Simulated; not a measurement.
# How the valence spectrum of KPF₆ changes with photon energy

KPF₆ (space group R3̄, No. 148), with a = 7.119 Å and c = 6.983 Å. Calculated with the PBEsol functional (a plane-wave cutoff of 420 eV and 6 × 6 × 6 k-points); the density of states was taken on 10 × 10 × 10 k-points. Each shell's density of states is weighted with its atomic cross section and broadened (Gaussian of 0.6 eV, Lorentzian of 0.05 eV).

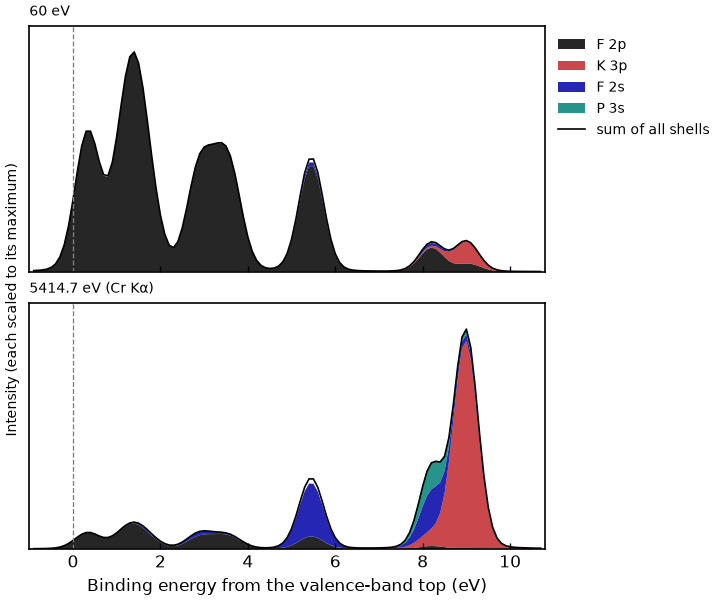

At 60 eV the plotted intensity is nearly all F 2p (96 %). At 5414.7 eV the plotted intensity is a mix of K 3p (48 %), F 2s (23 %) and F 2p (20 %). The share of K 3p grows the most on going to the higher photon energy. Between 60 and 5414.7 eV the cross section per electron falls by a factor of 1.1 × 10⁶ for F 2p and of 13000 for K 3p. Another strong line lies outside the plot: F 2s at 21.6 eV (with 5414.7 eV photons).

The levels are Kohn–Sham ones, so measured peaks can lie elsewhere, and satellites and background are missing. The run says nothing on whether this crystal structure is the stable one.

The run (SCF, bands and DOS, PBEsol, KPF6, 8 atoms, k-mesh 6×6×6, cutoff 420 eV, dense mesh 10×10×10) took 31 s on 2 threads of Arm Neoverse V2, shared host.
